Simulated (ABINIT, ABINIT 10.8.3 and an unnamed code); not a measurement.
**Excitons of MoSe2 (P6_3/mmc): kernels and approximations**

Wanted: excitons and ε₂ of MoSe2 (P6_3/mmc), with cost.

Method: PBE and many-body steps on it, plane waves, in ABINIT 10.8.3 and the unnamed code.

The database entry behind the starting cell has ideal inner coordinates that were not refined, so it need not match the best structure at ambient conditions.

## (1) Starting point

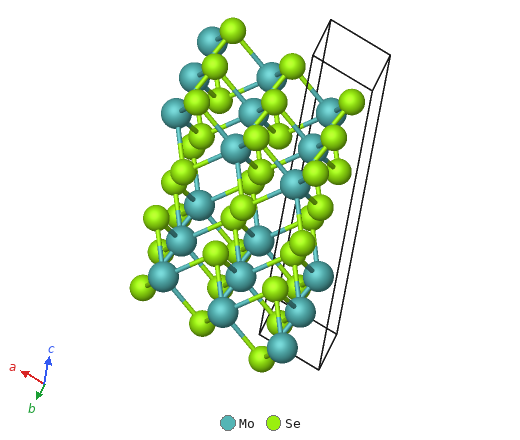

The starting structure, seen from a free direction (molybdenum teal, selenium green). 3×3×1 cells are drawn.

Structure file:

```cif
data_structure
_symmetry_space_group_name_H-M 'P 1'
_symmetry_Int_Tables_number 1
_cell_length_a 3.2880
_cell_length_b 3.2880
_cell_length_c 12.9000
_cell_angle_alpha 90.000
_cell_angle_beta 90.000
_cell_angle_gamma 120.000
_cell_volume 120.78
loop_
_atom_site_label
_atom_site_type_symbol
_atom_site_fract_x
_atom_site_fract_y
_atom_site_fract_z
_atom_site_occupancy
Mo1 Mo 0.33333 0.66667 0.25000 1
Mo2 Mo 0.66667 0.33333 0.75000 1
Se3 Se 0.33333 0.66667 0.62500 1
Se4 Se 0.66667 0.33333 0.12500 1
Se5 Se 0.33333 0.66667 0.87500 1
Se6 Se 0.66667 0.33333 0.37500 1
```

The cell and positions come from the Crystallography Open Database and are kept as given unless a step says otherwise.

## (2) Empty states on the mesh, 3×3×1 mesh, 186 bands

This step: ABINIT 10.8.3; DFT, PBE, plane waves, norm-conserving pseudopotentials.

The sums over transitions need many empty states on a uniform mesh; this step solves for them.

run.abi

```
acell 3*1.0 Angstrom
rprim 
  3.287999999975 0.000000000006 0.000000000000
  -1.643999999993 2.847491527619 0.000000000000
  0.000000000000 0.000000000000 12.900000000000
ntypat 2
znucl 42 34
natom 6
typat 1 1 2 2 2 2
xred 
  0.333333333333 0.666666666667 0.250000000000
  0.666666666667 0.333333333333 0.750000000000
  0.333333333333 0.666666666667 0.625000000000
  0.666666666667 0.333333333333 0.125000000000
  0.333333333333 0.666666666667 0.875000000000
  0.666666666667 0.333333333333 0.375000000000
pp_dirpath "pseudos"
pseudos "Mo.upf, Se.upf"
ecut 48
ngkpt 3 3 1
nshiftk 1
shiftk 0 0 0
kptopt 1
chksymbreak 0
iscf -2
irdden 1
istwfk *1
nband 186
nbdbuf 16
tolwfr 1e-09
nstep 60
prtvol 0
indata_prefix "in"
outdata_prefix "out"
tmpdata_prefix "tmp"
```

Launch:

```
> OMP_NUM_THREADS=1 mpirun -n 8 abinit run.abi > log
```

Numbers of over 12 decimals in the logs are rounded to 6 here.

Log:

```text
.Version 10.8.3 of ABINIT. v10.8.2 released Aug 2026.

 Symmetries : space group P6_3/m m c (#194); Bravais hP (primitive hexag.)
[... echo of the input left out ...]
== DATASET  1 ==================================================================
-   mpi_nproc: 8, omp_nthreads: 1 (-1 if OMP is not activated)
-    --> not optimal distribution: autoparal keyword recommended in input file <--

--- !DatasetInfo
iteration_state: {dtset: 1, }
dimensions: {natom: 6, nkpt: 3, mband: 186, nsppol: 1, nspinor: 1, nspden: 1, mpw: 12966, }
cutoff_energies: {ecut:  48.0, pawecutdg:  -1.0, }
[...]
1.98047    1.98047    1.99553    1.99553    2.01933    2.03229    2.11768    2.11768
   2.12644    2.13361    2.13762    2.13762    2.15340    2.15341    2.16916    2.22392
   2.22960    2.24911
 prteigrs : prtvol=0 or 1, do not print more k-points.

== END DATASET(S) ==============================================================
================================================================================

 -outvars: echo values of variables after computation  --------
            nband         186
             nkpt           3
          spgroup         194
 [... the other variables as echoed above ...]

 Calculation completed.
```

Wall time 4.4 min (8 MPI ranks of Arm Neoverse N1, shared host); peak memory 0.79 GiB.

Numbers from this step:

| Property | Result |
| --- | --- |
| gap | 0.8933 eV |
| k of the valence top | 0, 0, 0 |
| k of the conduction bottom | 0.3333, 0.3333, 0 |
| least direct gap | 1.376 eV |
| k points computed | 3 |
| lowest point of the top converged band, above the valence top | 42.61 eV |

On this mesh the gap is 0.893 eV.

The density comes from a self-consistent run that is not shown.

## (3) Screening, 3×3×1 mesh, 170 bands, screening to 119.7 eV

The RPA dielectric matrix is built and inverted for each q.

This step: RPA screening on PBE, plane waves, norm-conserving pseudopotentials.

Changes to run.abi since step 2:

```diff
@@ -24,10 +24,11 @@
 chksymbreak 0
-iscf -2
-irdden 1
 istwfk *1
-nband 186
-nbdbuf 16
-tolwfr 1e-09
-nstep 60
-prtvol 0
+occopt 1
+irdwfk 1
+optdriver 3
+nband 170
+ecuteps 4.4
+inclvkb 2
+awtr 1
+symchi 1
 indata_prefix "in"
```

Log:

```text
.Version 10.8.3 of ABINIT. v10.8.2 released Aug 2026.

 Symmetries : space group P6_3/m m c (#194); Bravais hP (primitive hexag.)
[... echo of the input left out ...]
== DATASET  1 ==================================================================
-   mpi_nproc: 8, omp_nthreads: 1 (-1 if OMP is not activated)

--- !DatasetInfo
iteration_state: {dtset: 1, }
dimensions: {natom: 6, nkpt: 3, mband: 170, nsppol: 1, nspinor: 1, nspden: 1, mpw: 12966, }
cutoff_energies: {ecut:  48.0, pawecutdg:  -1.0, }
[...]
--------------------------------------------------------------------------------
[... chi0 elements left out ...]
 For q-point:  0.000010 0.000020 0.000030
  dielectric constant =  18.6714
  dielectric constant without local fields =  21.0158

  Average fulfillment of the sum rule on Im[epsilon] for q-point    1 :     37.87  [%]
[... wings left out ...]
  q-point number  2        q = ( 0.333333, 0.000000, 0.000000) [r.l.u.]
--------------------------------------------------------------------------------
[... chi0 elements left out ...]
  Average fulfillment of the sum rule on Im[epsilon] for q-point    2 :     35.88  [%]

 [... 1 further q-points ...]
```

It took 2 min on 8 MPI ranks; peak memory 3.3 GiB; 16 min of CPU time.

Numbers from this step:

- ε∞ with local fields, on this mesh, along the program's q direction: 18.67
- the same without local fields: 21.02
- plasma frequency: 37.62 eV
- plane waves in the screening matrix: 341

Local fields lower ε∞ by 11 %. On a Γ-centred mesh this coarse the value itself is usually too large, while a short band sum pulls it down.

## (4) Self-energy, 3×3×1 mesh, 170 bands, screening to 119.7 eV

The self-energy is evaluated for the states that the input lists, and the levels follow from it, in one-shot runs by the linearised quasiparticle equation.

This step: G0W0 on PBE, plane waves, norm-conserving pseudopotentials.

Changes to run.abi since step 3:

```diff
@@ -27,8 +27,17 @@
 irdwfk 1
-optdriver 3
+optdriver 4
 nband 170
+gwcalctyp 0
+ecutsigx 48
+symsigma 1
+nkptgw 2
+kptgw 
+  0.0000000000 0.0000000000 0.0000000000
+  0.3333333333 0.3333333333 0.0000000000
+bdgw 
+  61 64
+  61 64
 ecuteps 4.4
-inclvkb 2
-awtr 1
-symchi 1
+irdscr 1
+ppmodel 1
 indata_prefix "in"
```

Log:

```text
.Version 10.8.3 of ABINIT. v10.8.2 released Aug 2026.

 Symmetries : space group P6_3/m m c (#194); Bravais hP (primitive hexag.)
[... echo of the input left out ...]
== DATASET  1 ==================================================================
-   mpi_nproc: 8, omp_nthreads: 1 (-1 if OMP is not activated)

--- !DatasetInfo
iteration_state: {dtset: 1, }
dimensions: {natom: 6, nkpt: 3, mband: 170, nsppol: 1, nspinor: 1, nspden: 1, mpw: 12966, }
cutoff_energies: {ecut:  48.0, pawecutdg:  -1.0, }
[...]
Band     E0 <VxcDFT>   SigX SigC(E0)      Z dSigC/dE  Sig(E)    E-E0       E
[...]
63  10.132 -17.558 -12.754  -3.578   0.781  -0.281 -16.601   0.958  11.090
       64  10.132 -17.558 -12.754  -3.578   0.781  -0.281 -16.601   0.958  11.090

== END DATASET(S) ==============================================================
================================================================================

 -outvars: echo values of variables after computation  --------
           etotal      0.0000000000E+00
            nband         170
             nkpt           3
          spgroup         194
 [... the other variables as echoed above ...]

 Calculation completed.
```

It took 21 s on 8 MPI ranks; peak memory 2.3 GiB; 2.7 min of CPU time.

Numbers from this step:

| Quantity | Value |
| --- | --- |
| G0W0 gap on the points computed | 1.477 eV |
| starting gap on the mesh | 0.8933 eV |
| k of the valence top | 0, 0, 0 |
| k of the conduction bottom | 0.3333, 0.3333, 0 |
| least direct G0W0 gap on the computed points | 1.965 eV |

The gap on the mesh goes from 0.89 eV to 1.48 eV, a correction of +0.58 eV.

The gap opens by 0.584 eV; the next steps shift the empty bands rigidly by 0.584 eV.

## (5) Excitons

Optical absorption needs the electron-hole interaction, solved here in a basis of vertical transitions on the mesh.

This step: Bethe-Salpeter equation on PBE with a scissors shift, plane waves, norm-conserving pseudopotentials.

Changes to run.abi since step 4:

```diff
@@ -27,17 +27,17 @@
 irdwfk 1
-optdriver 4
-nband 170
-gwcalctyp 0
-ecutsigx 48
-symsigma 1
-nkptgw 2
-kptgw 
-  0.0000000000 0.0000000000 0.0000000000
-  0.3333333333 0.3333333333 0.0000000000
-bdgw 
-  61 64
-  61 64
-ecuteps 4.4
+optdriver 99
+bs_calctype 1
+mbpt_sciss 0.584 eV
+bs_loband 51
+nband 72
+bs_exchange_term 1
+bs_coulomb_term 11
+bs_coupling 0
+bs_algorithm 1
+bs_freq_mesh 0 8 0.05 eV
+zcut 0.15 eV
+ecuteps 4
+ecutwfn 24
+inclvkb 2
 irdscr 1
-ppmodel 1
 indata_prefix "in"
```

Log:

```text
.Version 10.8.3 of ABINIT. v10.8.2 released Aug 2026.

 Symmetries : space group P6_3/m m c (#194); Bravais hP (primitive hexag.)
[... echo of the input left out ...]
== DATASET  1 ==================================================================
-   mpi_nproc: 8, omp_nthreads: 1 (-1 if OMP is not activated)

--- !DatasetInfo
iteration_state: {dtset: 1, }
dimensions: {natom: 6, nkpt: 3, mband: 72, nsppol: 1, nspinor: 1, nspden: 1, mpw: 4586, }
cutoff_energies: {ecut:  24.0, pawecutdg:  -1.0, }
electrons: {nelect:   1.24000000E+02, charge:   0.00000000E+00, occopt:   1.00000000E+00, tsmear:   1.00000000E-02, }

 Exciton: Calculation of dielectric properties by solving the Bethe-Salpeter equation
 in frequency domain and reciprocal space on a transitions basis set.
 Based on a program developed by L. Reining, V. Olevano, F. Sottile,
 S. Albrecht, and G. Onida. Incorporated in ABINIT by M. Giantomassi.

.Using double precision arithmetic ; gwpc =  8

[... cell and pseudopotentials left out ...]
--------------------------------------------------------------------------------

 ==== K-mesh for the wavefunctions ====
 Number of points in the irreducible wedge :     3
[... list of points left out ...]
 Together with 24 symmetry operations and time-reversal symmetry
 yields     9 points in the full Brillouin Zone.

 ==== Q-mesh for the screening function ====
 Number of points in the irreducible wedge :     3
[... list of points left out ...]
 Together with 24 symmetry operations and time-reversal symmetry
 yields     9 points in the full Brillouin Zone.

 vcoul_init : cutoff-mode = AUXILIARY_FUNCTION
 q-points for optical limit:   1
     1)      0.000010    0.000020    0.000030
 setmesh: FFT mesh size selected  =    20x   20x   80
          total number of points  =        32000

 ==== Fundamental parameters for the solution of the Bethe-Salpeter equation: ====
 Algorithm: Direct diagonalization.
 Dimension of the v, W matrices,  npweps  = 303
 Cutoff for the wavefunctions,    npwwfn  = 4577
 Number of k-points in the IBZ,   nkibz   = 3
 Highest empty band included,     nband   = 72
 === Spin UP ===
 Number of resonant transitions          1080
 Lowest occupied state                   51
 Highest occupied state                  62
 Lowest unoccupied state                 63
 Highest unoccupied state                72
 Minimum frequency [eV]           Emin    =   0.00
 Maximum frequency [eV]           Emax    =   8.00
 Frequency step [eV]              dE      =   0.05
 Lorentzian broadening [eV]       eta     =   0.15
 RPA L0 with KS energies and KS wavefunctions
 Scissors operator energy [eV] =          0.58
 Local fields effects (v term) included
 Excitonic effects (W term) included
 Full W_GG' included
 W is read from an external SCR file
 Resonant-only calculation (Hermitian case)

 Calculating epsilon_Macro(q-->0,w), along the following directions:
 q = (  0.856409  0.000000  0.000000) [r.l.u.]
 q = (  0.000000  0.856409  0.000000) [r.l.u.]
 q = (  0.000000  0.000000  3.879794) [r.l.u.]
 q = (  0.988896 -0.494448  0.000000) [r.l.u.]
 q = (  0.000000  0.856409  0.000000) [r.l.u.]
 q = (  0.000000  0.000000  3.879794) [r.l.u.]
 Number of electrons calculated from density =  123.1004; Expected =  124.0000
 average of density, n =  0.151035
 r_s =    1.1649
 omega_plasma =   37.4882 [eV]

. Writing resonant excitonic Hamiltonian on file out_BSR; file size=   0.01 [Gb].
 Direct diagonalization of the resonant excitonic Hamiltonian, Matrix size= 1080
. Using LAPACK sequential version.
 Excitonic eigenvalues in eV up to n=   32
   1.61888   1.62003   1.62026   1.62141   2.10013   2.10034   2.10052   2.10074
   2.57490   2.60816   2.73395   2.74504   2.74507   2.79352   2.79357   2.79787
   3.04782   3.04789   3.05093   3.05096   3.09279   3.09287   3.13104   3.14962
   3.15033   3.15205   3.16253   3.16291   3.17661   3.17703   3.21797   3.21805

 First excitonic eigenvalue=    1.62 [eV]
 Last  excitonic eigenvalue=   27.94 [eV]

 GW  direct gap       1.96  0.00 [eV]
 EXC direct gap       1.62  0.00 [eV]
 EXC binding energy   0.34  0.00 [eV]

 Excitonic eigenvalues up to the GW energy gap [eV]
  1 (  1.62  0.00)
  2 (  1.62  0.00)
  3 (  1.62  0.00)
  4 (  1.62  0.00)

 Macroscopic dielectric function:
 omega [eV] <KS_RPA_nlf>  <GW_RPA_nlf>  <BSE>
   0.0000  16.5830   0.0000  13.5519   0.0000  14.9230   0.0000
   0.0500  16.5922   0.0575  13.5557   0.0233  14.9298   0.0419
   0.1000  16.6200   0.1156  13.5671   0.0467  14.9502   0.0842
   0.1500  16.6665   0.1753  13.5863   0.0704  14.9844   0.1274
   0.2000  16.7325   0.2371  13.6132   0.0945  15.0327   0.1718
   0.2500  16.8186   0.3021  13.6481   0.1191  15.0955   0.2179
   0.3000  16.9259   0.3711  13.6912   0.1446  15.1736   0.2662
   0.3500  17.0558   0.4454  13.7428   0.1709  15.2676   0.3174
   0.4000  17.2100   0.5263  13.8030   0.1983  15.3784   0.3721
   0.4500  17.3905   0.6155  13.8724   0.2271  15.5073   0.4310

 Writing KS-RPA macroscopic dielectric function without local fields to file: out_RPA_NLF_MDF
 Writing GW-RPA macroscopic dielectric function without local fields to file: out_GW_NLF_MDF
 Writing EXC Macroscopic dielectric function to file: out_EXC_MDF

== END DATASET(S) ==============================================================
================================================================================

 -outvars: echo values of variables after computation  --------
           etotal      0.0000000000E+00
            nband          72
             nkpt           3
          spgroup         194
 [... the other variables as echoed above ...]

 Calculation completed.
```

Elapsed: 2.1 min, on 8 MPI ranks; peak memory 1.1 GiB.

Numbers from this step:

```
direct gap of the transition levels                            : 1.959 eV
transitions in the window                                      : 1080
first strong exciton (over a fiftieth of the strongest listed) : 1.620 eV
lowest state                                                   : 1.619 eV
binding of the lowest state below the direct gap               : 0.3406 eV
Coulomb term of one mesh cell                                  : 0.2130 eV
```

The binding is 1.6 times the screened Coulomb term of one mesh cell (0.21 eV), so it is not shown settled.

The lowest state lies at 1.619 eV, 0.341 eV under the direct gap.

Lines within 3 meV are set at the lowest of them, and the highest group, which the list may cut short, is left out; lines within 3 meV are set at the lowest of them, and the highest group, which the list may cut short, is left out. Exciton lines, with heights relative to the strongest:

```csv
position (eV),lines merged,"oscillator strength, relative"
1.619,4,100
2.100,4,1.7
2.575,1,0.0
2.608,1,2.9
2.734,1,0.0
2.745,2,0.0
```

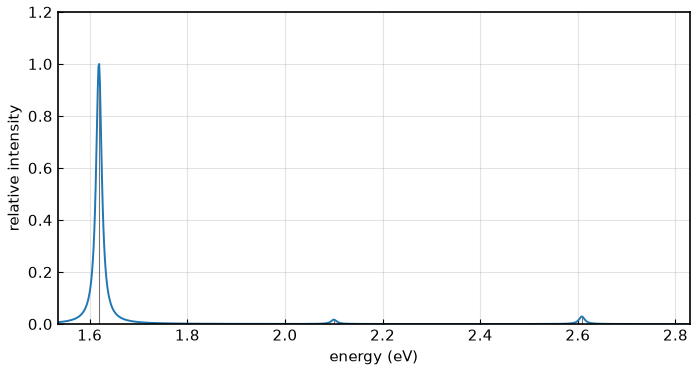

The exciton spectrum, broadened with Lorentzians of width 0.014 eV; bars mark the lines.

The ε₂ has structure finer than the step of the table below, so its rows give means over 0.5 eV, whole bins alone (the curve runs from 0 to 7.95 eV). Peaks (eV: height): BSE 1.60: 32.6, 3.35: 34.7, 5.85: 11.2; no electron-hole interaction 2.00: 25.5, 3.70: 29.5, 6.05: 16.4, 7.10: 10.1; Kohn-Sham, no shift 1.40: 25.4, 3.10: 29.2, 5.50: 16.3, 6.50: 10.1.

Mean over the three Cartesian directions of q; broadening 0.15 eV; transition window only. Limits: finite bands, cutoff and mesh; no spin-orbit coupling; coarse k mesh; exciton not shown settled in the k mesh. ε₂ against photon energy; means over each step:

| photon energy (eV) | BSE | no electron-hole interaction | Kohn-Sham, no shift |
| --- | --- | --- | --- |
| 0.5 | 0.523 | 0.265 | 0.774 |
| 1.0 | 2.19 | 0.781 | 4.84 |
| 1.5 | 18.9 | 3.35 | 19.5 |
| 2.0 | 7.23 | 19.6 | 4.60 |
| 2.5 | 3.62 | 5.75 | 5.69 |
| 3.0 | 14.6 | 4.92 | 20.4 |
| 3.5 | 21.7 | 17.4 | 11.9 |
| 4.0 | 5.86 | 15.4 | 6.78 |
| 4.5 | 6.27 | 6.25 | 10.1 |
| 5.0 | 4.92 | 9.97 | 12.1 |
| 5.5 | 7.39 | 11.5 | 13.8 |
| 6.0 | 7.52 | 14.5 | 6.80 |
| 6.5 | 2.85 | 7.46 | 8.00 |
| 7.0 | 4.81 | 8.04 | 3.91 |
| 7.5 | 2.65 | 4.48 | 2.80 |

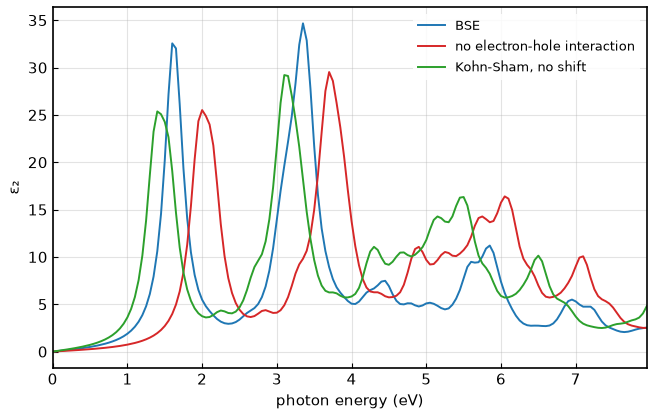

ε₂ against photon energy.

## (6) Triplet (no exchange term)

Changes to run.abi since step 5:

```diff
@@ -30,5 +30,5 @@
 mbpt_sciss 0.584 eV
-bs_loband 51
-nband 72
-bs_exchange_term 1
+bs_loband 52
+nband 70
+bs_exchange_term 0
 bs_coulomb_term 11
@@ -36,3 +36,3 @@
 bs_algorithm 1
-bs_freq_mesh 0 8 0.05 eV
+bs_freq_mesh 0 6 0.05 eV
 zcut 0.15 eV
```

Log:

```text
.Version 10.8.3 of ABINIT. v10.8.2 released Aug 2026.

 Symmetries : space group P6_3/m m c (#194); Bravais hP (primitive hexag.)
[... echo of the input left out ...]
== DATASET  1 ==================================================================
-   mpi_nproc: 8, omp_nthreads: 1 (-1 if OMP is not activated)

--- !DatasetInfo
iteration_state: {dtset: 1, }
dimensions: {natom: 6, nkpt: 3, mband: 70, nsppol: 1, nspinor: 1, nspden: 1, mpw: 4586, }
cutoff_energies: {ecut:  24.0, pawecutdg:  -1.0, }
electrons: {nelect:   1.24000000E+02, charge:   0.00000000E+00, occopt:   1.00000000E+00, tsmear:   1.00000000E-02, }

 Exciton: Calculation of dielectric properties by solving the Bethe-Salpeter equation
 in frequency domain and reciprocal space on a transitions basis set.
 Based on a program developed by L. Reining, V. Olevano, F. Sottile,
 S. Albrecht, and G. Onida. Incorporated in ABINIT by M. Giantomassi.

.Using double precision arithmetic ; gwpc =  8

[... cell and pseudopotentials left out ...]
--------------------------------------------------------------------------------

 ==== K-mesh for the wavefunctions ====
 Number of points in the irreducible wedge :     3
[... list of points left out ...]
 Together with 24 symmetry operations and time-reversal symmetry
 yields     9 points in the full Brillouin Zone.

 ==== Q-mesh for the screening function ====
 Number of points in the irreducible wedge :     3
[... list of points left out ...]
 Together with 24 symmetry operations and time-reversal symmetry
 yields     9 points in the full Brillouin Zone.

 vcoul_init : cutoff-mode = AUXILIARY_FUNCTION
 q-points for optical limit:   1
     1)      0.000010    0.000020    0.000030
 setmesh: FFT mesh size selected  =    20x   20x   80
[...]
Number of electrons calculated from density =  123.1004; Expected =  124.0000
 average of density, n =  0.151035
 r_s =    1.1649
 omega_plasma =   37.4882 [eV]

. Writing resonant excitonic Hamiltonian on file out_BSR; file size=   0.00 [Gb].
 Direct diagonalization of the resonant excitonic Hamiltonian, Matrix size= 792
. Using LAPACK sequential version.
 Excitonic eigenvalues in eV up to n=   32
   1.49938   1.49967   1.50061   1.50091   2.09641   2.09661   2.09666   2.09686
   2.55036   2.56609   2.70341   2.71613   2.71617   2.72294   2.76432   2.76435
   2.96538   2.96587   2.96959   2.99071   2.99101   3.03681   3.05317   3.05321
   3.07336   3.07361   3.09055   3.09104   3.12883   3.12983   3.15015   3.15627

 First excitonic eigenvalue=    1.50 [eV]
 Last  excitonic eigenvalue=    9.70 [eV]

 GW  direct gap       1.96  0.00 [eV]
 EXC direct gap       1.50  0.00 [eV]
 EXC binding energy   0.46  0.00 [eV]

 Excitonic eigenvalues up to the GW energy gap [eV]
  1 (  1.50  0.00)
  2 (  1.50  0.00)
  3 (  1.50  0.00)
  4 (  1.50  0.00)

 Macroscopic dielectric function:
 omega [eV] <KS_RPA_nlf>  <GW_RPA_nlf>  <BSE>
   0.0000  15.8828   0.0000  12.8977   0.0000  16.1099   0.0000
   0.0500  15.8920   0.0573  12.9015   0.0231  16.1188   0.0554
   0.1000  15.9197   0.1153  12.9128   0.0464  16.1456   0.1115
[...]
0.4000  16.5081   0.5251  13.1475   0.1973  16.7136   0.5015
   0.4500  16.6882   0.6141  13.2165   0.2259  16.8863   0.5843

 Writing KS-RPA macroscopic dielectric function without local fields to file: out_RPA_NLF_MDF
 Writing GW-RPA macroscopic dielectric function without local fields to file: out_GW_NLF_MDF
 Writing EXC Macroscopic dielectric function to file: out_EXC_MDF

== END DATASET(S) ==============================================================
================================================================================

 -outvars: echo values of variables after computation  --------
           etotal      0.0000000000E+00
            nband          70
             nkpt           3
          spgroup         194
 [... the other variables as echoed above ...]

 Calculation completed.
```

The job ended after 79 s (8 MPI ranks; peak memory 1.1 GiB).

The lowest triplet lies at 1.499 eV; without spin-orbit coupling triplets are dark, so no spectrum is read.

(Part 1 of 3 ends here.)

[Paths, hosts, dates, memory and timing lines, banners, echoed tables and standing remarks are left out of the program output.]

[Logs are printed without paths, hosts, clocks, repeated set-up lines and the standing remarks that a program may print on its own settings, such as how far it seeks lower states.]

[Runs of the session that timed out or met a known fault of the program may be left out.]

[Hosts, paths, dates, database ids (printed as entryN), source tags and the programs' standing remarks are cut or masked in the printed files.]

[G0W0 gaps are taken among the corrected bands and points alone; a level outside them can change the order at an edge.]

[Where the unnamed code stands beside ABINIT at settings called matched, ABINIT's density can come from a denser mesh and the files from another edition; pairs whose starting gaps differed by over 0.03 eV were left out, so agreement reads better than it is.]
